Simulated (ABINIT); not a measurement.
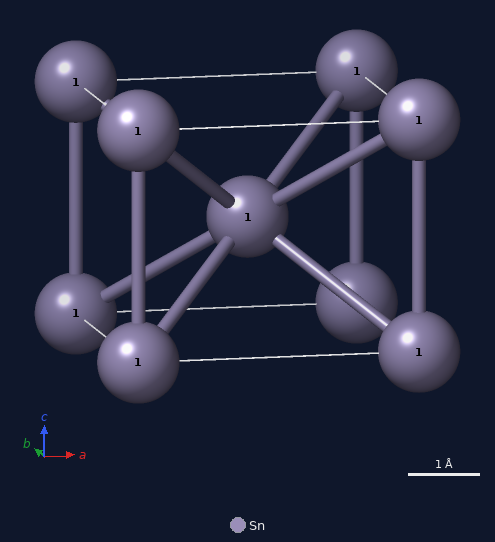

Figure 1. The structure (ball-and-stick view of the cell 2 times as large as that of the calculation, set on its symmetry axes, seen slightly off an axis; atoms are numbered from 1 in the order of the input). An atom can appear more than once, as a periodic image. Near neighbours in the periodic cell (some may lie outside the picture): Sn has 10 Sn at 3.32 Å.

# Run report: Sn, optical-spectrum calculation (part 1 of 2)

The run: optical-spectrum calculation of Sn (1 atom in the cell). Method and program: Kohn-Sham DFT of a periodic cell, LDA, PseudoDojo NC SR LDA v0.4 stringent, no spin polarisation (ABINIT 10.8.3).

The structure derives from a Materials Project entry.

### The input
```
# Datasets
ndtset 3

# Pseudopotentials
pp_dirpath "./"
pseudos "Sn.upf"

# Structure
acell 3*1.0
rprim
    -3.8346122418     3.8346122418     3.1383815391
     3.8346122418    -3.8346122418     3.1383815391
     3.8346122418     3.8346122418    -3.1383815391
ntypat 1
znucl 50
natom 1
typat 1
xred
            0.0            0.0            0.0

# Plane-wave basis
ecut 1034.032677 eV

# k points
ngkpt 16 16 16
nshiftk 1
shiftk 0.0 0.0 0.0
istwfk *1

# Exchange and correlation
ixc 7

# Bands and occupations
occopt 3
tsmear 0.00367493

# SCF cycle
nstep 80

# Output
iomode 3
prteig 0
prtebands 0

# Dataset 1: ground state
nband1 15
tolvrs1 1.0e-12
prtden1 1
prtwf1 0
kptopt1 1

# Dataset 2: empty bands at fixed density
iscf2 -3
getden2 1
nband2 23
nbdbuf2 4
tolwfr2 1.0e-12
nstep2 120
prtden2 0
kptopt2 1

# Dataset 3: wave functions and velocity matrix elements in the full zone
optdriver3 8
wfk_task3 "wfk_optics_fullbz"
getwfk3 2
nband3 19
kptopt3 1
prtevk3 1
inclvkb3 2
```

### File optic.abi
```
&FILES
 ddkfile_1 = 'runo_DS3_1_EVK.nc',
 ddkfile_2 = 'runo_DS3_2_EVK.nc',
 ddkfile_3 = 'runo_DS3_3_EVK.nc',
 wfkfile = 'runo_DS3_WFK.nc'
/
&PARAMETERS
 broadening = 0.007350,
 domega = 0.002,
 maxomega = 0.8,
 scissor = 0.000000,
 tolerance = 0.002
/
&COMPUTATIONS
 num_lin_comp = 2,
 lin_comp = 11,33,
 num_nonlin_comp = 0
/
```

Command:
```bash
mpirun --bind-to none -np 4 abinit run.abi > log 2>&1
optic optic.abi > optic.log 2>&1
```

### The program's output
```
.Version 10.8.3 of ABINIT
 DATASET    1 : space group I4/m m m (#139); Bravais tI (body-center tetrag.)
================================================================================
 Values of the parameters that define the memory need for DATASET  1.
     intxc =       0    ionmov =       0      iscf =       7    lmnmax =       6
     lnmax =       6     mgfft =      36  mpssoang =       3    mqgrid =    3001
     natom =       1  nloc_mem =       1    nspden =       1   nspinor =       1
    nsppol =       1      nsym =      16    n1xccc =    2501    ntypat =       1
    occopt =       3   xclevel =       1
       mpw =        2085          nfft =       46656          nkpt =         349
================================================================================
================================================================================

 DATASET    2 : space group I4/m m m (#139); Bravais tI (body-center tetrag.)
================================================================================
 Values of the parameters that define the memory need for DATASET  2.
     intxc =       0    ionmov =       0      iscf =      -3    lmnmax =       6
     lnmax =       6     mgfft =      36  mpssoang =       3    mqgrid =    3001
     natom =       1  nloc_mem =       1    nspden =       1   nspinor =       1
    nsppol =       1      nsym =      16    n1xccc =    2501    ntypat =       1
    occopt =       3   xclevel =       1
       mpw =        2085          nfft =       46656          nkpt =         349
================================================================================
================================================================================

 DATASET    3 : space group I4/m m m (#139); Bravais tI (body-center tetrag.)
================================================================================
 Values of the parameters that define the memory need for DATASET  3.
     intxc =       0    ionmov =       0      iscf =       7    lmnmax =       6
     lnmax =       6     mgfft =      36  mpssoang =       3    mqgrid =    3001
     natom =       1  nloc_mem =       1    nspden =       1   nspinor =       1
    nsppol =       1      nsym =      16    n1xccc =    2501    ntypat =       1
    occopt =       3   xclevel =       1
       mpw =        2085          nfft =       46656          nkpt =         349
================================================================================
================================================================================

--------------------------------------------------------------------------------
------------- Echo of variables that govern the present computation ------------
--------------------------------------------------------------------------------
 -outvars: echo values of preprocessed input variables --------
            acell      1.0000000000E+00  1.0000000000E+00  1.0000000000E+00 Bohr
              amu      1.18710000E+02
             ecut      3.80000000E+01 Hartree
           getden1          0
           getden2          1
           getden3          0
           getwfk1          0
           getwfk2          0
           getwfk3          2
             iscf1          7
             iscf2         -3
             iscf3          7
                       outvar_i_n : Printing only first  50 k-points.
              ixc           7
           jdtset        1    2    3
                       outvar_i_n : Printing only first  50 k-points.
         kptrlatt       16    0    0      0   16    0      0    0   16
          kptrlen      1.00249852E+02
            natom           1
            nband1         15
            nband2         23
            nband3         19
           nbdbuf1          0
           nbdbuf2          4
           nbdbuf3          0
           ndtset           3
            ngfft          36      36      36
             nkpt         349
            nstep1         80
            nstep2        120
            nstep3         80
             nsym          16
           ntypat           1
                       prtocc : prtvol=0, do not print more k-points.
                       prtocc : prtvol=0, do not print more k-points.
                       prtocc : prtvol=0, do not print more k-points.
           occopt           3
        optdriver1          0
        optdriver2          0
        optdriver3          8
           prtden1          1
           prtden2          0
           prtden3          1
        prtebands           0
           prteig           0
           prtevk1          0
           prtevk2          0
           prtevk3          1
            prtwf1          0
            prtwf2          1
            prtwf3          1
            rprim     -3.8346122418E+00  3.8346122418E+00  3.1383815391E+00
                       3.8346122418E+00 -3.8346122418E+00  3.1383815391E+00
                       3.8346122418E+00  3.8346122418E+00 -3.1383815391E+00
          spgroup         139
           tolvrs1     1.00000000E-12
           tolvrs2     0.00000000E+00
           tolvrs3     0.00000000E+00
           tolwfr1     0.00000000E+00
           tolwfr2     1.00000000E-12
           tolwfr3     0.00000000E+00
           tsmear      3.67493000E-03 Hartree
            typat      1
         wfk_task1          0
         wfk_task2          0
         wfk_task3          7
                       outvars : Printing only first  50 k-points.
            znucl       50.00000

================================================================================

 chkinp: Checking input parameters for consistency, jdtset=   1.

 chkinp: Checking input parameters for consistency, jdtset=   2.

 chkinp: Checking input parameters for consistency, jdtset=   3.

================================================================================
== DATASET  1 ==================================================================

--- !DatasetInfo
iteration_state: {dtset: 1, }
dimensions: {natom: 1, nkpt: 349, mband: 15, nsppol: 1, nspinor: 1, nspden: 1, mpw: 2085, }
cutoff_energies: {ecut:  38.0, pawecutdg:  -1.0, }
electrons: {nelect:   2.20000000E+01, charge:   0.00000000E+00, occopt:   3.00000000E+00, tsmear:   3.67493000E-03, }
meta: {optdriver: 0, ionmov: 0, optcell: 0, iscf: 7, paral_kgb: 0, }
...

 Exchange-correlation functional for the present dataset will be:
  LDA: Perdew-Wang 92 LSD fit to Ceperley-Alder data - ixc=7
  J.P.Perdew and Y.Wang, PRB 45, 13244 (1992)

 Real(R)+Recip(G) space primitive vectors, cartesian coordinates (Bohr,Bohr^-1):
 R(1)= -3.8346122  3.8346122  3.1383815  G(1)=  0.0000000  0.1303913  0.1593178
 R(2)=  3.8346122 -3.8346122  3.1383815  G(2)=  0.1303913  0.0000000  0.1593178
 R(3)=  3.8346122  3.8346122 -3.1383815  G(3)=  0.1303913  0.1303913  0.0000000
 Unit cell volume ucvol=  1.8459020E+02 bohr^3
 Angles (23,13,12)=  1.04530205E+02  1.04530205E+02  1.19882259E+02 degrees

 getcut: wavevector=  0.0000  0.0000  0.0000  ngfft=  36  36  36
         ecut(hartree)=     38.000   => boxcut(ratio)=   2.07160

--- Pseudopotential description ------------------------------------------------
- pspini: atom type   1  psp file is ./Sn.upf
  50.00000  22.00000  180309                  znucl, zion, pspdat
12 -1012 2 -1 1608                            pspcod,pspxc,lmax,lloc,mmax
     nproj     2     2     2

   6.05234948E+02                                ecore*ucvol(ha*bohr**3)
--------------------------------------------------------------------------------

================================================================================

--- !BeginCycle
iteration_state: {dtset: 1, }
solver: {iscf: 7, nstep: 80, nline: 4, wfoptalg: 0, }
tolerances: {tolvrs: 1.00E-12, }
...

     iter   Etot(hartree)      deltaE(h)  residm     vres2
 ETOT  1  -221.34690471325    -2.213E+02 4.841E-01 9.049E-01
 ETOT  2  -221.48197156277    -1.351E-01 3.859E-02 3.797E+00
 ETOT  3  -221.48256901116    -5.974E-04 4.443E-03 1.782E+00
 ETOT  4  -221.48309267056    -5.237E-04 1.583E-03 8.142E-04
 ETOT  5  -221.48309300532    -3.348E-07 8.455E-04 7.870E-05
 ETOT  6  -221.48309302846    -2.314E-08 1.702E-04 1.358E-07
 ETOT  7  -221.48309302850    -3.919E-11 2.103E-04 7.595E-10
 ETOT  8  -221.48309302850     6.594E-12 8.812E-05 6.635E-10
 ETOT  9  -221.48309302850     5.400E-13 1.099E-04 4.367E-12
 ETOT 10  -221.48309302850    -5.201E-12 7.783E-05 2.675E-16

 At SCF step   10       vres2   =  2.67E-16 < tolvrs=  1.00E-12 =>converged.

 Cartesian components of stress tensor (hartree/bohr^3)
  sigma(1 1)=  5.67909257E-04  sigma(3 2)=  0.00000000E+00
  sigma(2 2)=  5.67909257E-04  sigma(3 1)=  0.00000000E+00
  sigma(3 3)=  5.51739752E-04  sigma(2 1)=  0.00000000E+00
```

Run time: the ABINIT run behind this needed 5.5 min of wall time on 4 MPI ranks of AMD EPYC 7571. The host was shared with other jobs.
